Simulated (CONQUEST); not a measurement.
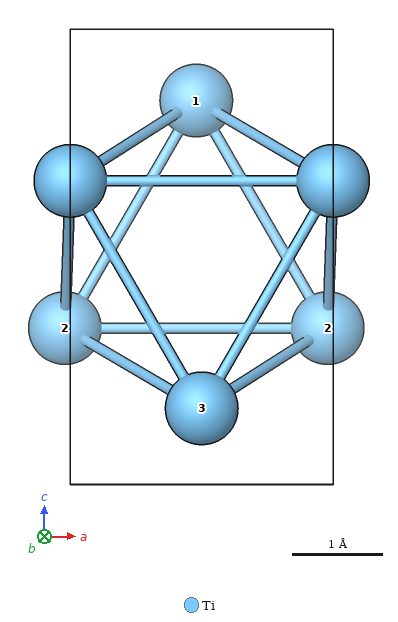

Figure 1. The input geometry (ball-and-stick view of the cell of the calculation, along the b axis; atoms are numbered from 1 in the order of the input).

Ti: converge calculation

- system: Ti (P-1, 4 atoms in the cell)
- method: Kohn-Sham DFT of a periodic cell, PBE, PseudoDojo NC PBE, no spin polarisation (CONQUEST 1.3)

The structure derives from an entry of the Crystallography Open Database. It belongs to a series of runs on one base structure; here: k_mesh = [5, 3, 3].

Input file:
```
IO.Title Ti
IO.Coordinates coords.dat
IO.FractionalAtomicCoords T
IO.Iprint 2
IO.Iprint_init 1
General.NumberOfSpecies 1
General.PseudopotentialType hamann
AtomMove.TypeOfRun static
AtomMove.FullStress T
Grid.GridCutoff 150
DM.SolutionMethod diagon
Diag.MPMesh T
Diag.GammaCentred T
Diag.MPMeshX 5
Diag.MPMeshY 3
Diag.MPMeshZ 3
Diag.kT 0.00183747
minE.SCTolerance 1e-6
SC.MaxIters 100
IO.AtomChargeOutput T
%block ChemicalSpeciesLabel
1 47.880 Ti
%endblock
```

Hardware: 1 thread of Intel Xeon (Sapphire Rapids), 16 GiB of memory available, shared host.

Command:
```bash
OMP_NUM_THREADS=1 Conquest
```

Output:
```
Simulation cell dimensions:     5.5747 a0 x     8.8439 a0 x     9.6556 a0

      Atomic coordinates (a0)
         Atom         X         Y         Z  Species
            1    2.6704    6.4210    8.1470        1
            2    5.4578    6.4210    3.3191        1
            3    2.7852    2.3061    1.6158        1
            4    5.5726    2.3061    6.4436        1

         Monkhorst-Pack mesh:   5 x   3 x   3 gamma-centred
        This calculation includes non-local pseudopotentials,
         with a maximum core radius of      8.22691935

    Job title: Ti
    Job to be run: static calculation

    Ground state search:
      Support functions represented with PAO basis
      1:1 PAO to SF mapping
      Non-spin-polarised electrons
      Solving for the K matrix using diagonalisation
      Using Fermi-Dirac smearing

    Integration grid size:     32 x   60 x   60

    Integration grid spacing:  0.174 a0 x 0.147 a0 x 0.161 a0

    Number of species:  1
    --------------------------------------------------------
    |   #  mass (au)  Charge (e)  SF Rad (a0)  NSF  Label  |
    --------------------------------------------------------
    |   1     47.880      12.000        8.536   13  Ti     |
    --------------------------------------------------------
          SCF tolerance:                 0.00000100
          SCF iterations:               100

    The functional used will be GGA PBE96

           radial cut-off to be used is taken to be max PAO cut-off radius for this species:    8.226919

           greatest ang. mom. for making density from PAOs:  2
    Minimum blocs/proc is     1800. Maximum blocs/proc is     1800
    set_atom_dens: In set_atomic_density, electrons :      48.000000000000
 matrix_size & matrix_size_padH =           52          52

    Screened ion int: energy:    -183.004851124575 Ha

    new_SC_potl: Starting.  Tolerance:  0.10000E-05

    PulayMixSC: Starting Pulay mixing, A_up =  0.500 A_dn =  0.500
    PulayMixSC: Spin non-polarised calculation.
          Harris-Foulkes Energy            :      -237.372045742740397 Ha
          GroundState Energy (E-(1/2)TS)   :      -237.372718627052592 Ha
          Free Energy (E-TS)               :      -237.373391511364758 Ha
          DFT Total Energy                 :      -237.348631546799652 Ha
          Total number of electrons        :        47.999999999999730
    PulayMixSC: Pulay iteration     1 residual:              0.17630E-02
          Harris-Foulkes Energy            :      -237.360042710685576 Ha
          GroundState Energy (E-(1/2)TS)   :      -237.360766616326146 Ha
          Free Energy (E-TS)               :      -237.361490521966743 Ha
          DFT Total Energy                 :      -237.359624355493310 Ha
          Total number of electrons        :        48.000025366919310
    PulayMixSC: Pulay iteration     2 residual:              0.56986E-03
          Harris-Foulkes Energy            :      -237.359823931138408 Ha
          GroundState Energy (E-(1/2)TS)   :      -237.360569301013044 Ha
          Free Energy (E-TS)               :      -237.361314670887680 Ha
          DFT Total Energy                 :      -237.359749243813553 Ha
          Total number of electrons        :        48.000042620828502
    PulayMixSC: Pulay iteration     3 residual:              0.22914E-03
          Harris-Foulkes Energy            :      -237.359814994965717 Ha
          GroundState Energy (E-(1/2)TS)   :      -237.360559069393275 Ha
          Free Energy (E-TS)               :      -237.361303143820834 Ha
          DFT Total Energy                 :      -237.359761588939278 Ha
          Total number of electrons        :        48.000052248796081
    PulayMixSC: Pulay iteration     4 residual:              0.64028E-04
          Harris-Foulkes Energy            :      -237.359820299258161 Ha
          GroundState Energy (E-(1/2)TS)   :      -237.360568361593749 Ha
          Free Energy (E-TS)               :      -237.361316423929367 Ha
          DFT Total Energy                 :      -237.359345913128720 Ha
          Total number of electrons        :        48.000055036415347
    PulayMixSC: Pulay iteration     5 residual:              0.13172E-03
          Harris-Foulkes Energy            :      -237.359793456510346 Ha
          GroundState Energy (E-(1/2)TS)   :      -237.360540805681893 Ha
          Free Energy (E-TS)               :      -237.361288154853440 Ha
          DFT Total Energy                 :      -237.359763568929566 Ha
          Total number of electrons        :        48.000055212739817
    PulayMixSC: Pulay iteration     6 residual:              0.34076E-04
          Harris-Foulkes Energy            :      -237.359793065238620 Ha
          GroundState Energy (E-(1/2)TS)   :      -237.360539864093965 Ha
          Free Energy (E-TS)               :      -237.361286662949340 Ha
          DFT Total Energy                 :      -237.359793058915642 Ha
          Total number of electrons        :        48.000054778756557
    PulayMixSC: Pulay iteration     7 residual:              0.17514E-05
          Harris-Foulkes Energy            :      -237.359793127117086 Ha
          GroundState Energy (E-(1/2)TS)   :      -237.360539906446661 Ha
          Free Energy (E-TS)               :      -237.361286685776264 Ha
          DFT Total Energy                 :      -237.359793126439769 Ha
          Total number of electrons        :        48.000055602714717
    PulayMixSC: Pulay iteration     8 residual:              0.61830E-06
    PulayMixSC: Reached SCF tolerance of  0.61830E-06 after      8 iterations
      | Number of electrons      =        48.000056
      |* band energy as 2Tr[K.H] =       -59.529392416456538 Ha
      |  screened ion-ion energy =      -183.004851124575140 Ha
      |  Ha correction           =         1.080405930420941 Ha
      |  XC correction           =         4.094047420386131 Ha
      | GS Energy as E-(1/2)TS   =      -237.360539906446661 Ha
      | Free Energy as E-TS      =      -237.361286685776264 Ha
      |* Harris-Foulkes energy   =      -237.359793127117086 Ha
      |* DFT total energy        =      -237.359793126439769 Ha
      |  estimated accuracy      =        -0.000000000677318 Ha

    force: Forces on atoms (Ha/a0)
    force:  Atom   X              Y              Z
    force:     1   0.0018598733   0.0151861582  -0.0025291832
    force:     2   0.0018598733   0.0151861582  -0.0025291832
    force:     3  -0.0018184382  -0.0152325176   0.0025732005
    force:     4  -0.0018184382  -0.0152325176   0.0025732005

    force: Maximum force :        0.01523252(Ha/a0) on atom         3 in y direction
    force: Force Residual:        0.01553115 Ha/a0
    force: Total stress:         -4.83780864    -0.22386928    -0.79671812 GPa
                            -0.22386928    -5.53521505     0.12290809
                            -0.79671812     0.12290809    -4.87675091
    force: Average pressure:      5.08325820 GPa

    force: Finished force
    get_E_and_F: Change in energy during last step of electronic optimisation: -0.61878E-07

    BIBLIOGRAPHY: Please consider citing the following references in the conquest.bib file

    CONQUEST:         Bowler2002pt, Miyazaki2004, Nakata2020
    Basis:            Bowler2019
    DM:               Bowler:2006xr
    Pseudopotentials: Hamann2013, Bowler2019
    XC functional:    Perdew1996
```

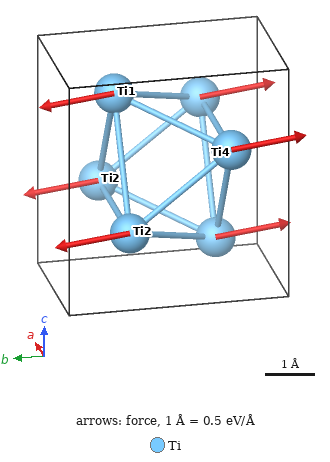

Figure 2. Forces on the atoms as red arrows (ball-and-stick view of the cell of the calculation, seen at an oblique angle; atoms are numbered from 1 in the order of the input). The largest act on all 4 Ti atoms (0.80 eV/Å). The geometry is not a stationary point of this energy.

Key numbers:

| quantity | value |
| --- | --- |
| outcome | converged |
| space group (tolerance 0.01 Å) | P-1 (2) |
| electrons treated | 48 |
| free energy | −6458.9297 eV |
| Fermi energy of the self-consistent step | −7.227 eV |
| gap on the k-point mesh | none (metallic) |
| pressure | 5.08 GPa |
| largest force (length of the vector) | 0.800 eV/Å |
| wall time | 56 s |
| peak memory | 1.2 GiB |

Remarks:

Points of doubt noted for this run: small atomic basis. The cell is under a pressure of 5.1 GPa at this level, so it is not at its equilibrium volume.
